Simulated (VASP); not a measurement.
# PbSe (Clausthalite) with r2SCAN: from relaxation to properties

Aim: relax PbSe (Clausthalite), then compute properties on the relaxed cell. The steps: full relaxation (r2SCAN), second relaxation, single point with fields (r2SCAN), bands along the symmetry lines (r2SCAN), density of states (r2SCAN), vibrations at Γ (r2SCAN) and independent-particle dielectric function (r2SCAN). Left out of this account: 1 further run (relaxation: a spoilt try). The start is a cell from a database of measured crystal structures.

Main program and level: VASP 6.6.1; r2SCAN; plane waves and PAW (Pb_d, Se).

### 1. Starting point

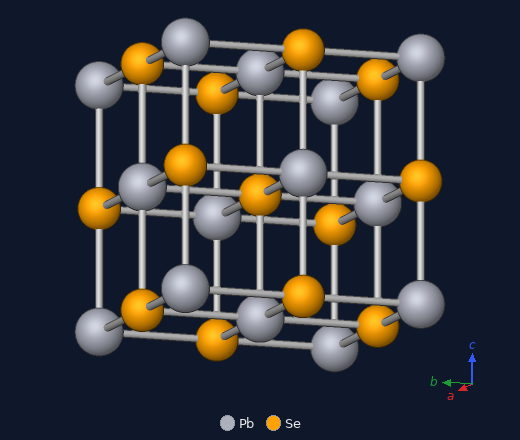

The starting structure, seen from a free direction (lead light grey, selenium orange). This picture shows the conventional cell, with its axes. Some periodic images of atoms are drawn too.

As a file:

```xyz
2
Lattice="0.0000 3.0606 3.0606 3.0606 0.0000 3.0606 3.0606 3.0606 0.0000" Properties=species:S:1:pos:R:3 pbc="T T T"
Pb    0.0000    0.0000    0.0000
Se    3.0606    3.0606    3.0606
```

### 2. Full relaxation (r2SCAN)

Properties are meant for the cell that this level of theory prefers, so cell and atoms are relaxed first (ISIF = 3) until forces and stress are small; EDIFFG sets the threshold. r2SCAN adds the kinetic-energy density, costs more than a GGA and is run with LASPH.

INCAR reads:

```
SYSTEM = PbSe
PREC = Accurate
ENCUT = 400
EDIFF = 1E-06
NELM = 100
ISMEAR = 0
SIGMA = 0.05
LREAL = .FALSE.
ALGO = Normal
METAGGA = R2SCAN
LASPH = .TRUE.
NBANDS = 16
LORBIT = 11
LWAVE = .FALSE.
LCHARG = .FALSE.
KPAR = 2
IBRION = 2
NSW = 60
ISIF = 3
EDIFFG = -0.01
```

POSCAR reads:

```
PbSe
1.0
    0.0000000000      3.0606500000      3.0606500000
    3.0606500000      0.0000000000      3.0606500000
    3.0606500000      3.0606500000      0.0000000000
Pb Se
1 1
Direct
    0.0000000000      0.0000000000      0.0000000000
    0.5000000000      0.5000000000      0.5000000000
```

KPOINTS reads:

```
Automatic mesh
0
Gamma
6 6 6
0 0 0
```

The projector-augmented-wave data sets are Pb_d and Se (PBE family, release 64).

The run is started by

```console
> mpirun -np 2 vasp_std
```

The program printed:

```text
[banner, memory and clock lines left out]
running    2 mpi-ranks, on    1 nodes
 distrk:  each k-point on    1 cores,    2 groups
 distr:  one band on    1 cores,    1 groups

 POSCAR found type information on POSCAR PbSe
 POSCAR found :  2 types and       2 ions
|                                                                             |
|               ----> ADVICE to this user running VASP <----                  |
|                                                                             |
|     You enforced a specific xc type in the INCAR file but a different       |
|     [... a line on the potential file left out ...]
|     I HOPE YOU KNOW WHAT YOU ARE DOING!                                     |
|                                                                             |

 LDA part: xc-table for (None), standard interpolation
 POSCAR, INCAR and KPOINTS ok, starting setup
 FFT: planning ... GRIDC
 FFT: planning ... GRID_SOFT
 FFT: planning ... GRID
 WAVECAR not read
 entering main loop
       N       E                     dE             d eps       ncg     rms          rms(c)
DAV:   1     0.806397787105E+02    0.80640E+02   -0.83130E+03   512   0.108E+03
DAV:   2    -0.662936936215E+02   -0.14693E+03   -0.14218E+03   544   0.301E+02
DAV:   3    -0.764758906201E+02   -0.10182E+02   -0.10155E+02   696   0.845E+01
DAV:   4    -0.766583300338E+02   -0.18244E+00   -0.18241E+00   616   0.140E+01
DAV:   5    -0.766649109096E+02   -0.65809E-02   -0.65807E-02   720   0.234E+00    0.301E+00
DAV:   6    -0.719342297665E+02    0.47307E+01   -0.19394E+00   616   0.248E+01    0.221E+00
DAV:   7    -0.719176807697E+02    0.16549E-01   -0.22602E-01   608   0.409E+00    0.115E+00
DAV:   8    -0.719282715699E+02   -0.10591E-01   -0.15420E-02   680   0.152E+00    0.537E-01
DAV:   9    -0.719321577805E+02   -0.38862E-02   -0.67435E-03   576   0.993E-01    0.170E-01
DAV:  10    -0.719320051161E+02    0.15266E-03   -0.36773E-04   680   0.295E-01    0.638E-02
DAV:  11    -0.719320840920E+02   -0.78976E-04   -0.31517E-04   656   0.232E-01    0.371E-02
DAV:  12    -0.719320632551E+02    0.20837E-04   -0.61033E-05   680   0.123E-01    0.591E-03
DAV:  13    -0.719320634615E+02   -0.20639E-06   -0.63352E-06   672   0.323E-02
   1 F= -.71932063E+02 E0= -.71932063E+02  d E =-.719321E+02
 curvature:   0.00 expect dE= 0.000E+00 dE for cont linesearch  0.000E+00
 trial: gam= 0.00000 g(F)=  0.542E-60 g(S)=  0.193E-01 ort = 0.000E+00 (trialstep = 0.100E+01)
 search vector abs. value=  0.193E-01
 bond charge predicted
       N       E                     dE             d eps       ncg     rms          rms(c)
DAV:   1    -0.721670379198E+02   -0.23497E+00   -0.78739E+00   640   0.486E+01    0.262E+00
DAV:   2    -0.719695354928E+02    0.19750E+00   -0.41777E-01   664   0.106E+01    0.100E+00
DAV:   3    -0.719368513974E+02    0.32684E-01   -0.14341E-01   632   0.619E+00    0.189E-01
DAV:   4    -0.719373667080E+02   -0.51531E-03   -0.29440E-03   568   0.440E-01    0.140E-01
DAV:   5    -0.719375852833E+02   -0.21858E-03   -0.96545E-04   568   0.267E-01    0.346E-02
DAV:   6    -0.719375650660E+02    0.20217E-04   -0.13433E-04   648   0.109E-01    0.959E-03
DAV:   7    -0.719375655088E+02   -0.44280E-06   -0.24743E-05   608   0.681E-02    0.410E-03
DAV:   8    -0.719375664858E+02   -0.97702E-06   -0.52997E-06   664   0.315E-02
   2 F= -.71937566E+02 E0= -.71937566E+02  d E =-.550302E-02
 trial-energy change:   -0.005503  1 .order   -0.005781   -0.019312    0.007750
 step:   0.7007(harm=  0.7136)  dis= 0.00000  next Energy=   -71.938734 (dE=-0.667E-02)
 bond charge predicted
       N       E                     dE             d eps       ncg     rms          rms(c)
DAV:   1    -0.719596244718E+02   -0.22059E-01   -0.67794E-01   640   0.135E+01    0.797E-01
DAV:   2    -0.719414682409E+02    0.18156E-01   -0.37366E-02   680   0.327E+00    0.298E-01
DAV:   3    -0.719386621055E+02    0.28061E-02   -0.12278E-02   648   0.183E+00    0.606E-02
DAV:   4    -0.719387240162E+02   -0.61911E-04   -0.25623E-04   568   0.130E-01    0.442E-02
DAV:   5    -0.719387631136E+02   -0.39097E-04   -0.87731E-05   568   0.810E-02    0.930E-03
DAV:   6    -0.719387606288E+02    0.24848E-05   -0.11600E-05   632   0.308E-02    0.256E-03
DAV:   7    -0.719387593694E+02    0.12594E-05   -0.14931E-06   488   0.159E-02    0.118E-03
DAV:   8    -0.719387588863E+02    0.48308E-06   -0.38036E-07   304   0.820E-03
   3 F= -.71938759E+02 E0= -.71938759E+02  d E =-.669542E-02
 curvature:  -0.36 expect dE=-0.218E-06 dE for cont linesearch -0.218E-06
 trial: gam= 0.00000 g(F)=  0.468E-61 g(S)=  0.612E-06 ort =-0.109E-03 (trialstep = 0.940E+00)
 search vector abs. value=  0.612E-06
 reached required accuracy - stopping structural energy minimisation
```

Wall time 93 s (2 MPI ranks of AMD EPYC 7R43, shared host); peak memory 0.25 GiB; 3.1 min of CPU time.

The logs omit lines about the potential files and the build; timing stands in the text.

From OUTCAR (step 2):

```text
ion  position               nearest neighbor table
   1  0.000  0.000  0.000-   2 3.06   2 3.06   2 3.06   2 3.06   2 3.06   2 3.06
   2  0.500  0.500  0.500-   1 3.06   1 3.06   1 3.06   1 3.06   1 3.06   1 3.06

  LATTYP: Found a face centered cubic cell.
 ALAT       =     6.1213000000

 Subroutine GETGRP returns: Found 48 space group operations
 (whereof 48 operations were pure point group operations)

The static configuration has the point symmetry O_h .

 Found     16 irreducible k-points:

   k-points           NKPTS =     16   k-points in BZ     NKDIM =     16   number of bands    NBANDS=     16

   dimension x,y,z NGX =    28 NGY =   28 NGZ =   28
   dimension x,y,z NGXF=    56 NGYF=   56 NGZF=   56

   ENCUT  =  400.0 eV  29.40 Ry    5.42 a.u.   7.06  7.06  7.06*2*pi/ulx,y,z

   NELECT =      20.0000    total number of electrons

 k-points in reciprocal lattice and weights: Automatic mesh
   0.00000000  0.00000000  0.00000000       0.005
   0.16666667  0.00000000  0.00000000       0.037
   0.33333333  0.00000000  0.00000000       0.037
   0.50000000  0.00000000  0.00000000       0.019
   0.16666667  0.16666667  0.00000000       0.028
   0.33333333  0.16666667  0.00000000       0.111
   0.50000000  0.16666667  0.00000000       0.111
  -0.33333333  0.16666667  0.00000000       0.111
  -0.16666667  0.16666667  0.00000000       0.056
[...]
-0.33333333  0.33333333  0.16666667       0.111
  -0.33333333  0.50000000  0.16666667       0.056

 average (electrostatic) potential at core
       1 -98.8001       2 -57.4815

 E-fermi :   4.7833

 k-point     1 :       0.0000    0.0000    0.0000
  band No.  band energies     occupation
    ...
      6      -9.3305      2.00000
      7      -1.8052      2.00000
      8       2.6879      2.00000
      9       2.6879      2.00000
     10       2.6879      2.00000
     11       9.5729      0.00000
     12       9.5730      0.00000
     13       9.5730      0.00000
     14      11.6080      0.00000
     15      11.6080      0.00000
    ...

 k-point     2 :       0.1667    0.0000    0.0000
  band No.  band energies     occupation
    ...
      6      -9.1259      2.00000
      7      -2.4760      2.00000
      8       2.7616      2.00000
      9       2.7616      2.00000
     10       3.1643      2.00000
     11       8.0171      0.00000
     12       8.5299      0.00000
     13       8.5299      0.00000
     14      11.3828      0.00000
     15      12.1913      0.00000
    ...

 k-point     3 :       0.3333    0.0000    0.0000
  band No.  band energies     occupation
    ...
      6      -8.6232      2.00000
      7      -3.6941      2.00000
      8       2.9555      2.00000
      9       2.9555      2.00000
     10       3.9670      2.00000
     11       6.2104      0.00000
     12       7.1467      0.00000
     13       7.1467      0.00000
     14      12.1508      0.00000
     15      13.6733      0.00000
    ...

  Total       -0.0029086     -0.0029086     -0.0029086      0.0000000      0.0000000     -0.0000000
  in kB       -0.0791755     -0.0791755     -0.0791755      0.0000000      0.0000000     -0.0000000
  external PRESSURE =      -0.0791755 kB  Pullay stress =       0.0000000 kB

  energy-cutoff  :      400.00
  volume of cell :       58.86
      direct lattice vectors                 reciprocal lattice vectors
    -0.000000000  3.087373666  3.087373666    -0.161949946  0.161949946  0.161949946
     3.087373666  0.000000000  3.087373666     0.161949946 -0.161949946  0.161949946
     3.087373666  3.087373666  0.000000000     0.161949946  0.161949946 -0.161949946

 POSITION                                       TOTAL-FORCE (eV/Angst)
 -----------------------------------------------------------------------------------
      0.00000      0.00000      0.00000        -0.000000     -0.000000      0.000000
      3.08737      3.08737      3.08737         0.000000      0.000000     -0.000000
 -----------------------------------------------------------------------------------
    total drift:                               -0.000000      0.000000      0.000000

  FREE ENERGIE OF THE ION-ELECTRON SYSTEM (eV)
  ---------------------------------------------------
  free  energy   TOTEN  =       -71.9387588863 eV

  energy  without entropy=      -71.9387588863  energy(sigma->0) =      -71.93875889

 reached required accuracy - stopping structural energy minimisation

 total charge
# of ion       s       p       d       tot
------------------------------------------
    1        1.476   0.502   9.833  11.810
    2        1.461   2.386   0.016   3.862
--------------------------------------------------
tot          2.937   2.887   9.848  15.672

[... 3 further parts left out ...]
```

CONTCAR:

```
PbSe
   1.00000000000000
    -0.0000000000000000    3.0873736664824656    3.0873736664824656
     3.0873736664824656    0.0000000000000000    3.0873736664824656
     3.0873736664824656    3.0873736664824656    0.0000000000000000
  Pb              Se
     1     1
Direct
     0.0000000000000000    0.0000000000000000    0.0000000000000000
     0.5000000000000000    0.5000000000000000    0.5000000000000000
```

The gap is read on the k-mesh alone, so it is an upper bound where the band edges lie off the mesh. The PAW data sets were made with PBE, which is usual practice but a small mismatch for other functionals. The run keeps the 48 symmetry operations of its start, so it cannot find a distortion of lower symmetry.

The steps of the relaxation:

```tsv
step	energy less that of the first step (eV)	largest force (eV/Å)	pressure (GPa)	volume (Å³)
1	0.0000	0.0000	1.44	57.34
2	-0.0055	0.0000	-0.56	59.51
3	-0.0067	0.0000	-0.01	58.86
```

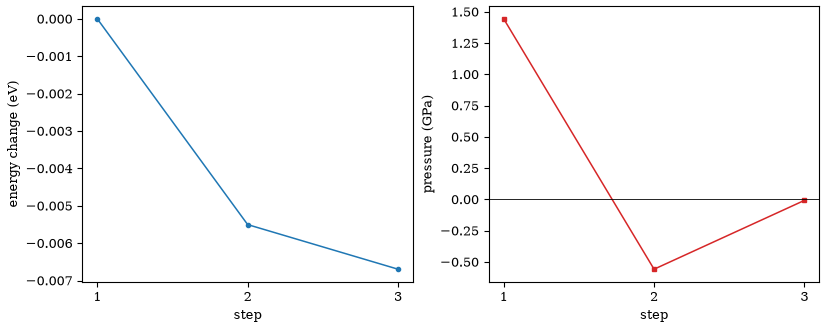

Energy and pressure along the relaxation.

```tsv
conventional cell, symmetrised	before	after	change
a (Å)	6.121	6.175	+0.9 %
b (Å)	6.121	6.175	+0.9 %
c (Å)	6.121	6.175	+0.9 %
volume (Å³/atom)	28.67	29.43	+2.6 %
```

The relaxed structure:

```xyz
2
Lattice="0.0000 3.0874 3.0874 3.0874 0.0000 3.0874 3.0874 3.0874 0.0000" Properties=species:S:1:pos:R:3 pbc="T T T"
Pb    0.0000    0.0000    0.0000
Se    3.0874    3.0874    3.0874
```

This step gave:

* electrons: 20
* bands: 16
* irreducible k-points: 16
* symmetry operations: 48
* free energy (TOTEN): -71.9388 eV
* Fermi energy: 4.783 eV
* pressure: -0.007918 GPa
* metallic: no
* valence top at k: 0.5, 0, 0
* conduction bottom at k: 0.5, 0, 0
* least direct gap at k: 0.5, 0, 0
* SCF cycles over all ionic steps: 29
* gap on the k-mesh: 0.6668 eV
* least direct gap on the k-mesh: 0.6668 eV

It ends with forces that vanish by symmetry and a pressure of -0.01 GPa. The volume lies +2.6 % from that of the database's start.

### 3. Second relaxation

A relaxation keeps the plane waves of the cell it began with, so it is repeated from the new cell, on a basis made for it.

INCAR is that of step 2.

POSCAR reads:

```
PbSe
1.0
    0.0000000000      3.0873736665      3.0873736665
    3.0873736665      0.0000000000      3.0873736665
    3.0873736665      3.0873736665      0.0000000000
Pb Se
1 1
Direct
    0.0000000000      0.0000000000      0.0000000000
    0.5000000000      0.5000000000      0.5000000000
```

KPOINTS is that of step 2.

The run is started by

```console
> mpirun -np 2 vasp_std
```

The program printed:

```text
[banner, memory and clock lines left out]
running    2 mpi-ranks, on    1 nodes
 distrk:  each k-point on    1 cores,    2 groups
 distr:  one band on    1 cores,    1 groups

 POSCAR found type information on POSCAR PbSe
 POSCAR found :  2 types and       2 ions
 [... a notice as in an earlier step ...]

 LDA part: xc-table for (None), standard interpolation
 POSCAR, INCAR and KPOINTS ok, starting setup
 FFT: planning ... GRIDC
 FFT: planning ... GRID_SOFT
 FFT: planning ... GRID
 WAVECAR not read
 entering main loop
       N       E                     dE             d eps       ncg     rms          rms(c)
DAV:   1     0.838201545131E+02    0.83820E+02   -0.86002E+03   512   0.106E+03
DAV:   2    -0.661116495106E+02   -0.14993E+03   -0.14587E+03   560   0.307E+02
DAV:   3    -0.764917034382E+02   -0.10380E+02   -0.10296E+02   664   0.858E+01
DAV:   4    -0.766864071256E+02   -0.19470E+00   -0.19467E+00   632   0.143E+01
DAV:   5    -0.766935512946E+02   -0.71442E-02   -0.71441E-02   728   0.239E+00    0.295E+00
DAV:   6    -0.719388549209E+02    0.47547E+01   -0.19973E+00   592   0.248E+01    0.218E+00
DAV:   7    -0.719239579398E+02    0.14897E-01   -0.23690E-01   648   0.412E+00    0.112E+00
DAV:   8    -0.719354008569E+02   -0.11443E-01   -0.15366E-02   664   0.154E+00    0.527E-01
DAV:   9    -0.719396703559E+02   -0.42695E-02   -0.78442E-03   624   0.105E+00    0.176E-01
DAV:  10    -0.719395027288E+02    0.16763E-03   -0.37611E-04   664   0.291E-01    0.737E-02
DAV:  11    -0.719395930289E+02   -0.90300E-04   -0.45191E-04   688   0.278E-01    0.470E-02
DAV:  12    -0.719395608914E+02    0.32138E-04   -0.93914E-05   664   0.146E-01    0.687E-03
DAV:  13    -0.719395610349E+02   -0.14354E-06   -0.82455E-06   728   0.358E-02
   1 F= -.71939561E+02 E0= -.71939561E+02  d E =-.719396E+02
 curvature:   0.00 expect dE= 0.000E+00 dE for cont linesearch  0.000E+00
 trial: gam= 0.00000 g(F)=  0.123E-60 g(S)=  0.472E-06 ort = 0.000E+00 (trialstep = 0.100E+01)
 search vector abs. value=  0.472E-06
 reached required accuracy - stopping structural energy minimisation
```

Run time: 34 s. Hardware: 2 MPI ranks; peak memory 0.25 GiB; 66 s of CPU time.

OUTCAR, selected parts (step 3):

```text
  LATTYP: Found a face centered cubic cell.
 ALAT       =     6.1747473330

The static configuration has the point symmetry O_h .

 Found     16 irreducible k-points:

   ENCUT  =  400.0 eV  29.40 Ry    5.42 a.u.   7.12  7.12  7.12*2*pi/ulx,y,z

   NELECT =      20.0000    total number of electrons

 E-fermi :   4.7832

 k-point     1 :       0.0000    0.0000    0.0000
  band No.  band energies     occupation
    ...
      6      -9.3303      2.00000
      7      -1.8051      2.00000
      8       2.6880      2.00000
      9       2.6880      2.00000
     10       2.6880      2.00000
     11       9.5730      0.00000
     12       9.5730      0.00000
     13       9.5730      0.00000
     14      11.6081      0.00000
     15      11.6081      0.00000
    ...

 k-point     2 :       0.1667    0.0000    0.0000
  band No.  band energies     occupation
    ...
      6      -9.1257      2.00000
      7      -2.4759      2.00000
      8       2.7617      2.00000
      9       2.7617      2.00000
     10       3.1644      2.00000
     11       8.0172      0.00000
     12       8.5299      0.00000
     13       8.5300      0.00000
     14      11.3828      0.00000
     15      12.1914      0.00000
    ...

  Total        0.0025549      0.0025549      0.0025549      0.0000000      0.0000000     -0.0000000
  in kB        0.0695474      0.0695474      0.0695474      0.0000000      0.0000000     -0.0000000
  external PRESSURE =       0.0695474 kB  Pullay stress =       0.0000000 kB

  energy-cutoff  :      400.00
  volume of cell :       58.86
      direct lattice vectors                 reciprocal lattice vectors
     0.000000000  3.087373667  3.087373667    -0.161949946  0.161949946  0.161949946
     3.087373667  0.000000000  3.087373667     0.161949946 -0.161949946  0.161949946
     3.087373667  3.087373667  0.000000000     0.161949946  0.161949946 -0.161949946

 POSITION                                       TOTAL-FORCE (eV/Angst)
 -----------------------------------------------------------------------------------
      0.00000      0.00000      0.00000        -0.000000     -0.000000     -0.000000
      3.08737      3.08737      3.08737         0.000000      0.000000      0.000000
 -----------------------------------------------------------------------------------
    total drift:                               -0.000000      0.000000      0.000000

  FREE ENERGIE OF THE ION-ELECTRON SYSTEM (eV)
  ---------------------------------------------------
  free  energy   TOTEN  =       -71.9395610349 eV

  energy  without entropy=      -71.9395610349  energy(sigma->0) =      -71.93956103

 total charge
# of ion       s       p       d       tot
------------------------------------------
    1        1.476   0.502   9.833  11.810
    2        1.460   2.386   0.016   3.862
--------------------------------------------------
tot          2.937   2.887   9.848  15.672

[... 5 parts as in an earlier step ...]

[... 6 further parts left out ...]
```

CONTCAR:

```
PbSe
   1.00000000000000
     0.0000000000000000    3.0873736665000000    3.0873736665000000
     3.0873736665000000    0.0000000000000000    3.0873736665000000
     3.0873736665000000    3.0873736665000000    0.0000000000000000
  Pb              Se
     1     1
Direct
     0.0000000000000000    0.0000000000000000    0.0000000000000000
     0.5000000000000000    0.5000000000000000    0.5000000000000000
```

Little changed from the start: no atom moved by 0.005 Å and no cell edge by 0.1 %.

This step gave:

| Quantity | Value |
| --- | --- |
| free energy (TOTEN) | -71.9396 eV |
| pressure | 0.006955 GPa |
| SCF cycles over all ionic steps | 13 |
| gap on the k-mesh | 0.6666 eV |
| least direct gap on the k-mesh | 0.6666 eV |

It ends with forces that vanish by symmetry and a pressure of 0.01 GPa. The volume moved by under 0.01 %: the run met its threshold at the first step.

(Part 1 of 3 ends here.)

[Lines on the potential files, build, host, timing and source positions are cut from VASP's logs without a mark.]

[Logs are printed without paths, hosts, clocks, repeated set-up lines and the standing remarks that a program may print on its own settings, such as how far it seeks lower states.]

[Hosts, paths, dates, database ids (printed as entryN), source tags and the programs' standing remarks are cut or masked in the printed files.]

[A measured line is paired with the nearest computed mode of its activity, which favours agreement.]

[In band tables of VASP the shares of atoms and orbitals are scaled to a sum of 1 inside the atoms' spheres.]
